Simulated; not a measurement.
**RuTe2: single-point calculation (part 1 of 3)**

The run: single-point calculation of RuTe2 (6 atoms in the cell). Method and program: DFT PBEsol+U+J, scalar-relativistic, plane waves, PAW, U = 3 eV, J = 0.7 eV on Ru atom 5 d; U = 3 eV, J = 0.7 eV on Ru atom 6 d, spin-polarised.

The structure derives from an entry of the Crystallography Open Database. It belongs to a series of runs on one base structure; here: random orbitals: random, high filling.

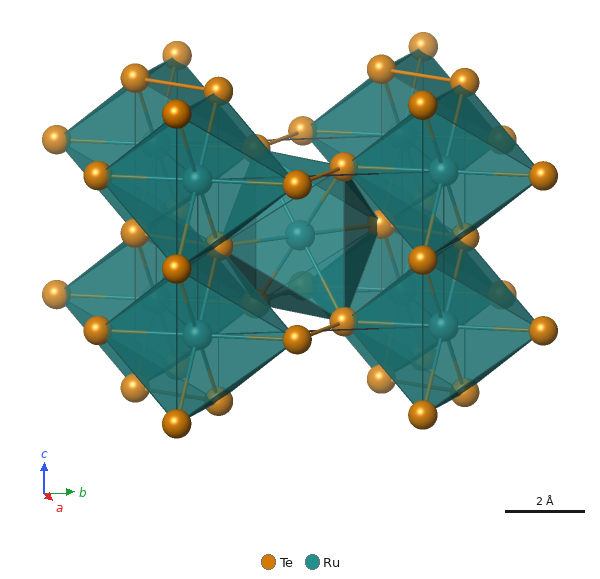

**Figure 1.** The input geometry (polyhedral view of the cell of the calculation, seen slightly off an axis; polyhedra are completed across the faces of the cell).

Input file
```yaml
crystal:
  lattice:
    - [5.29150005, 0.0, 0.0]
    - [0.0, 6.40430006, 0.0]
    - [0.0, 0.0, 4.01180004]
  atoms:
    - { symbol: Te, position: [0.2181, 0.3676, 0.0] }
    - { symbol: Te, position: [0.7819, 0.6324, 0.0] }
    - { symbol: Te, position: [0.7181, 0.1324, 0.5] }
    - { symbol: Te, position: [0.2819, 0.8676, 0.5] }
    - { symbol: Ru, position: [0.0, 0.0, 0.0], spin: 4.0 }
    - { symbol: Ru, position: [0.5, 0.5, 0.5], spin: -4.0 }
basis:
  ecutwfc: 420
  ecutrho_ratio: 4
kpoints:
  mp_grid: { grid: [4, 3, 5] }
hamiltonian:
  xc: pbesol
  hubbard:
    sites:
      - { site: 4, l: d, u: 3.0, j: 0.7, starting_ns: [{ spin: up, occupation_matrix: s4up }, { spin: down, occupation_matrix: s4down }] }
      - { site: 5, l: d, u: 3.0, j: 0.7, starting_ns: [{ spin: up, occupation_matrix: s5up }, { spin: down, occupation_matrix: s5down }] }
    occupation_matrices:
      s4up:
        matrix:
          - [0.36188, -0.10642, -0.30406, 0.08362, -0.31166]
          - [-0.10642, 0.95138, -0.05321, 0.01463, -0.05454]
          - [-0.30406, -0.05321, 0.81797, 0.04181, -0.15583]
          - [0.08362, 0.01463, 0.04181, 0.9585, 0.04285]
          - [-0.31166, -0.05454, -0.15583, 0.04285, 0.81027]
      s4down:
        matrix:
          - [0.02, 0.0, 0.0, 0.0, 0.0]
          - [0.0, 0.02, 0.0, 0.0, 0.0]
          - [0.0, 0.0, 0.02, 0.0, 0.0]
          - [0.0, 0.0, 0.0, 0.02, 0.0]
          - [0.0, 0.0, 0.0, 0.0, 0.02]
      s5up:
        matrix:
          - [0.02, 0.0, 0.0, 0.0, 0.0]
          - [0.0, 0.02, 0.0, 0.0, 0.0]
          - [0.0, 0.0, 0.02, 0.0, 0.0]
          - [0.0, 0.0, 0.0, 0.02, 0.0]
          - [0.0, 0.0, 0.0, 0.0, 0.02]
      s5down:
        matrix:
          - [0.8795, -0.17224, -0.21311, 0.04087, 0.03211]
          - [-0.17224, 0.64219, -0.4056, 0.07779, 0.06112]
          - [-0.21311, -0.4056, 0.46816, 0.09624, 0.07562]
          - [0.04087, 0.07779, 0.09624, 0.95154, -0.0145]
          - [0.03211, 0.06112, 0.07562, -0.0145, 0.95861]
    ns_hold: until_converged
scf:
  occupations: { method: gaussian, width: 0.05 }
  lower_state_search: "off"
  max_iter: 150
output:
  forces: true
  stress: true
  eigenvalues: true
  populations: true
  hubbard: { sites: [{ site: 4, l: d }, { site: 5, l: d }] }
  write_density: true
  write_potential: true
  elf: true
  volumetric_format: npy
magnetization:
  spin_polarized: true
```

Run on 4 threads of Arm Neoverse V1, 24 GiB of memory available, shared host.

Launched with:
```bash
dft run input.yaml --threads 4 --pin off --max-ram 6144MiB --backend cpu --events-out ev --progress --plain --runs-dir out
```

Log
```
Warning: crystal.symmetry: narrowed to the stabiliser of the occupation matrices — unitary ops 4 → 2, anti-unitary 4 → 0; lowered by the specified shells (site 4, l: d), (site 5, l: d); largest admitted image defect 4.4e-16, smallest excluded 5.2e-1 — at a splitting's scale: the group the occupation matrices' own texture admits
Te: projections on atomic orbitals take those of the free atom [Kr] 4d10 5s2 5p4, of charge +0.00 (hamiltonian.pseudopotentials.projection_atoms); the dataset's partial waves leave at most 7.8e-6 of an orbital's norm unspanned inside its sphere
Ru: projections on atomic orbitals take those of the free atom [Ar 3d10] 4s2 4p6 4d7 5s1, of charge +0.00 (hamiltonian.pseudopotentials.projection_atoms); the dataset's partial waves leave at most 8.1e-6 of an orbital's norm unspanned inside its sphere
Engine: dft, aarch64-unknown-linux-gnu
Pseudopotentials: kind: paw
Pseudopotential: Te, paw, valence charge 16, recommended cutoff 420 eV (normal), Te.paw
Pseudopotential: Ru, paw, valence charge 16, recommended cutoff 420 eV (normal), Ru.paw
Functional definition: PBEsol
  exchange = pbesol_x
  correlation = pbesol_c
Crystal: 6 atoms, lattice volume = 135.953 Å³
Basis set: ecut = 420 eV, 2665 PW (Γ), exchange–correlation on 72×90×54 points (8 copies of the dense FFT grid, shifted against one another)
Bands: 63, of which v1, the nominal top of the filled ones, is band 48 counted from 1 (47 counted from 0)
Symmetry: 2 space group operations
k-points: 31 of 60
Non-local potential: Te, projectors of the file, l = 0: 2, l = 1: 2, l = 2: 2, l = 3: 2
Non-local potential: Ru, projectors of the file, l = 0: 3, l = 1: 2, l = 2: 2, l = 3: 1
PAW form: soft (Blöchl's): semilocal exchange-correlation on the pseudo side does not see the compensation charge
PAW frozen core: Te, regenerated for the run's functional, and the local potential with it (the file was generated under x = pbe(κ = 0.804, μ = 0.2195149727645171), c = pbe(β = 0.06672455060314922))
PAW frozen core: Ru, regenerated for the run's functional, and the local potential with it (the file was generated under x = pbe(κ = 0.804, μ = 0.2195149727645171), c = pbe(β = 0.06672455060314922))
PAW one-centre angular grid: Te, 590 points (default); XC on 64 Gauss nodes
PAW one-centre angular grid: Ru, 590 points (default); XC on 64 Gauss nodes
Initial density: superposition of atomic densities (chi_scale 0.1, normalization cell)
Starting moments: Σ|m| = 8 μB on 2 of 6 sites
Initial wavefunctions: pseudopotential atomic-orbital guess
Functional: x = pbesol(κ = 0.804, μ = 0.12345679012345678), c = pbesol(β = 0.046)
```

Run time: the run behind this (6 atoms in its input) needed 43 s on 4 threads of Arm Neoverse V1. The machine was shared, so the time is rough. The program was a development build.
